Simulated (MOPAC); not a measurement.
# CHI3 (iodoform) at RM1

We compute a structure relaxation of CHI3 (iodoform). 

Program for the calculation: MOPAC 23.2.5.

**Measured values to compare with.**

CRC Handbook of Chemistry and Physics quotes, for the gas at 298.15 K: heat of formation 60 kcal/mol.

How close the calculation comes is told at the end.

## (1) The system as given

The species is CHI3 (5 atoms), typed as a singlet with charge 0. SMILES: `IC(I)I`. The shape was changed from the relaxed one by the stated rule. The run starts from this shape.

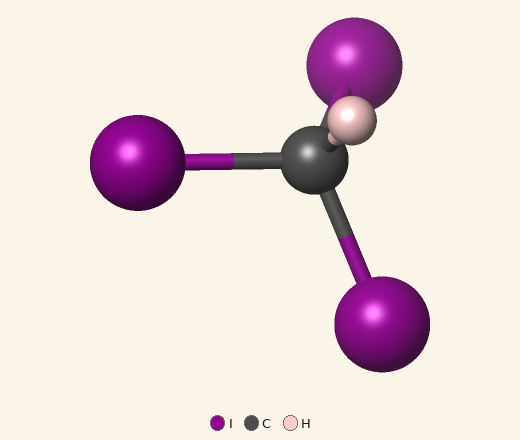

The structure, seen from a chosen angle (iodine purple, carbon dark grey, hydrogen pink).

## (2) A geometry optimisation at RM1

Contents of job.mop:

```
CYCLES=300 MULLIK BONDS SINGLET DISP GNORM=0.01 RM1 AUX(PRECISION=6) THREADS=1
RM1 optimise
IC(I)I
I     -0.699685     1.372246     1.448300
C      0.079399     0.104408    -0.114697
I      1.552020    -1.259059     0.676412
I     -1.499882    -0.949582    -1.163056
H      0.569657     0.731845    -0.821291
```

Run with:

```
$ mopac job.mop
```

job.out:

```text
MOPAC v23.2.5
RM1 CALCULATION RESULTS

 *  RM1        - The RM1 Hamiltonian to be used
 *  SINGLET    - SPIN STATE DEFINED AS A SINGLET
 *  THREADS=1  - MULTI-THREADING NOT USED
 *  CYCLES=    - DO A MAXIMUM OF 300 STEPS
 *  GNORM      - EXIT WHEN GRADIENT NORM DROPS BELOW 0.010
 *  AUX        - OUTPUT AUXILIARY INFORMATION
 *  DISP       - PRINT DISPERSION AND HYDROGEN BOND ENERGIES
 *  BONDS      - FINAL BOND-ORDER MATRIX TO BE PRINTED
 *  MULLIK     - THE MULLIKEN ANALYSIS TO BE PERFORMED
CYCLES=300 MULLIK BONDS SINGLET DISP GNORM=0.01 RM1 AUX(PRECISION=6) THREADS=1
 RM1 optimise
 IC(I)I
   ATOM   CHEMICAL          X               Y               Z
  NUMBER   SYMBOL      (ANGSTROMS)     (ANGSTROMS)     (ANGSTROMS)

     1       I         -0.69968500  *   1.37224600  *   1.44830000  *
     2       C          0.07939900  *   0.10440800  *  -0.11469700  *
     3       I          1.55202000  *  -1.25905900  *   0.67641200  *
     4       I         -1.49988200  *  -0.94958200  *  -1.16305600  *
     5       H          0.56965700  *   0.73184500  *  -0.82129100  *

          CARTESIAN COORDINATES

    NO.       ATOM           X           Y           Z

     1         I         -0.6997      1.3722      1.4483
     2         C          0.0794      0.1044     -0.1147
     3         I          1.5520     -1.2591      0.6764
     4         I         -1.4999     -0.9496     -1.1631
     5         H          0.5697      0.7318     -0.8213

           Empirical Formula: C H I3  =     5 atoms

      MOLECULAR POINT GROUP   :   C1

 SINGLET STATE CALCULATION

      RHF CALCULATION, NO. OF DOUBLY OCCUPIED LEVELS = 13

          Geometry optimization using EF

          DIAGONAL MATRIX USED AS START HESSIAN

[... 37 lines left out ...]
 HEAT OF FORMATION IS ESSENTIALLY STATIONARY
[... 11 lines left out ...]
          FINAL HEAT OF FORMATION =         49.61009 KCAL/MOL =     207.56861 KJ/MOL
[... 1 line left out ...]
          TOTAL ENERGY            =     -20435.01479 KCAL/MOL = ELECTRONIC ENERGY + CORE-CORE REPULSION
[... 2 lines left out ...]
          DISPERSION ENERGY       =          0.00000 KCAL/MOL
                              SUM =         49.61009 KCAL/MOL = FINAL HEAT OF FORMATION
[... 1 line left out ...]
          TOTAL ENERGY            =       -886.14611 EV
          ELECTRONIC ENERGY       =      -2252.60157 EV
[... 8 lines left out ...]
          MOLECULAR WEIGHT        =        393.7324         POINT GROUP:  C3v
[... 22 lines left out ...]
                             CARTESIAN COORDINATES

   1    I       -0.661081317     1.165244545     1.322958936
   2    C        0.162797596     0.205590035    -0.228151123
   3    I        1.331865957    -1.164621172     0.644583030
   4    I       -1.352569388    -0.878485524    -0.958968410
   5    H        0.665938565     0.847857515    -0.956098027

           Empirical Formula: C H I3  =     5 atoms

      MOLECULAR POINT GROUP   :   C3v

                  EIGENVALUES
 -28.61348 -20.78753 -20.78698 -18.98717 -14.83734 -13.13846 -13.13800 -10.10086
 -10.10042  -9.96591  -9.53303  -9.53276  -9.42570  -0.59845  -0.59807  -0.33962
   3.41652

              NET ATOMIC CHARGES AND DIPOLE CONTRIBUTIONS

  ATOM NO.   TYPE          CHARGE      No. of ELECS.   s-Pop       p-Pop
    1          I           0.141390        6.8586     1.96635     4.89226
    2          C          -0.582612        4.5826     1.33104     3.25157
    3          I           0.141313        6.8587     1.96636     4.89233
    4          I           0.141336        6.8587     1.96635     4.89231
    5          H           0.158574        0.8414     0.84143
 DIPOLE           X         Y         Z       TOTAL
 POINT-CHG.    -0.412    -0.525     0.595     0.894
 HYBRID         0.879     1.123    -1.272     1.911
 SUM            0.468     0.598    -0.677     1.017

          ATOMIC ORBITAL ELECTRON POPULATIONS

     Atom    s        px        py        pz
    1  I   1.96635   1.79151   1.79165   1.30910
    2  C   1.33104   1.07726   1.08449   1.08982
    3  I   1.96636   1.67591   1.45845   1.75797
    4  I   1.96635   1.35829   1.64846   1.88556
    5  H   0.84143

          BONDING CONTRIBUTION OF EACH M.O.

  1.3585  0.2916  0.2915  0.6469  1.4594  1.5510  1.5510  0.1272  0.1272  0.2045
  0.1318  0.1319  0.0227 -1.9504 -1.9504 -2.0417 -1.9528

            (VALENCIES)   BOND ORDERS

     1  I     (1.018)     2  C 0.968     4  I 0.023     3  I 0.023

     2  C     (3.865)     1  I 0.968     3  I 0.968     4  I 0.968     5  H 0.961
[... 5 lines of this table left out ...]
     5  H     (0.975)     2  C 0.961

           MULLIKEN POPULATION ANALYSIS

        MULLIKEN POPULATIONS AND CHARGES

      NO.  ATOM   POPULATION      CHARGE
        1    I     6.834746      0.165254
        2    C     4.725618     -0.725618
        3    I     6.834832      0.165168
        4    I     6.834804      0.165196
        5    H     0.770001      0.229999

 *                    *
 * JOB ENDED NORMALLY *
 *                    *

 TOTAL JOB TIME:             0.05 SECONDS

 == MOPAC DONE ==
```

Run time: 0.08 s. Hardware: 1 thread of Arm Neoverse V1, shared host.

The path in brief:

| step | energy from the first frame kept (eV) | largest force (eV/Å) |
| --- | --- | --- |
| 0 | 0.0000 | 2.4848 |
| 2 | -0.3521 | 3.7290 |
| 4 | -0.6733 | 0.9072 |
| 6 | -0.7568 | 0.6210 |
| 8 | -0.7790 | 0.2001 |
| 10 | -0.7833 | 0.0819 |
| 12 | -0.7850 | 0.0913 |
| 14 | -0.7861 | 0.0564 |
| 16 | -0.7864 | 0.0266 |
| 18 | -0.7865 | 0.0058 |
| 20 | -0.7865 | 0.0039 |
| 22 | -0.7865 | 0.0063 |
| 24 | -0.7865 | 0.0009 |
| 26 | -0.7865 | 0.0006 |
| 28 | -0.7865 | 0.0005 |
| 30 | -0.7865 | 0.0006 |
| 32 | -0.7865 | 0.0006 |
| 34 | -0.7865 | 0.0005 |
| 35 | -0.7865 | 0.0006 |

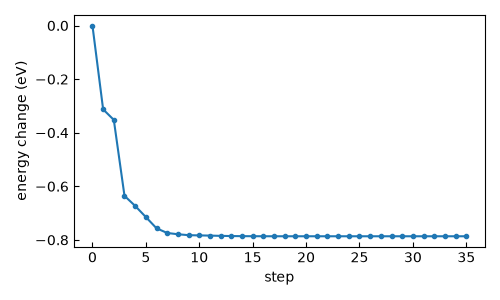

Energy along the run.

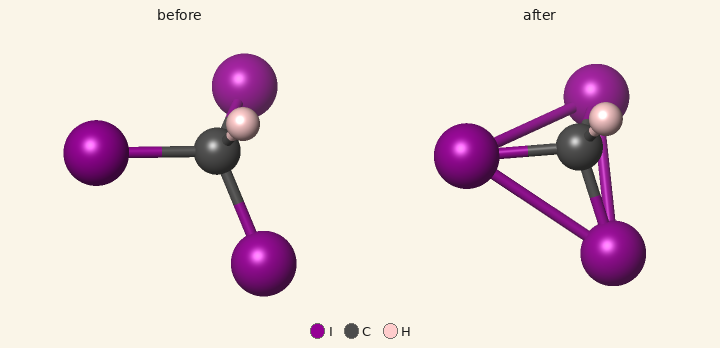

Before and after, at one scale.

After the run. Bond lengths: I1–C2 2.001 Å, C2–I3 2.001 Å, C2–I4 2.001 Å, C2–H5 1.093 Å. Angles: I1–C2–I3 103.3°, I1–C2–I4 103.4°, I3–C2–I4 103.3°, I1–C2–H5 115.1°, I3–C2–H5 115.1°, I4–C2–H5 115.1°.

## (3) Results

At RM1:

```
               quantity          value
total energy at the end   -32.56527 Eh
          dipole moment         1.02 D
            HOMO energy       -9.43 eV
            LUMO energy       -0.60 eV
          HOMO–LUMO gap        8.83 eV
      heat of formation  49.6 kcal/mol
```

What this shows: At the final geometry: Bond lengths: I1–C2 2.001 Å, C2–I3 2.001 Å, C2–I4 2.001 Å, C2–H5 1.093 Å. Angles: I1–C2–I3 103.3°, I1–C2–I4 103.4°, I3–C2–I4 103.3°, I1–C2–H5 115.1°, I3–C2–H5 115.1°, I4–C2–H5 115.1°. The optimisation took 35 steps and changed the energy by -0.787 eV. Mulliken charges run from -0.73 on C2 to +0.23 on H5. The measured heat of formation at 298 K is 60.0 kcal/mol (CRC Handbook of Chemistry and Physics); the method is off by -10.4 kcal/mol.
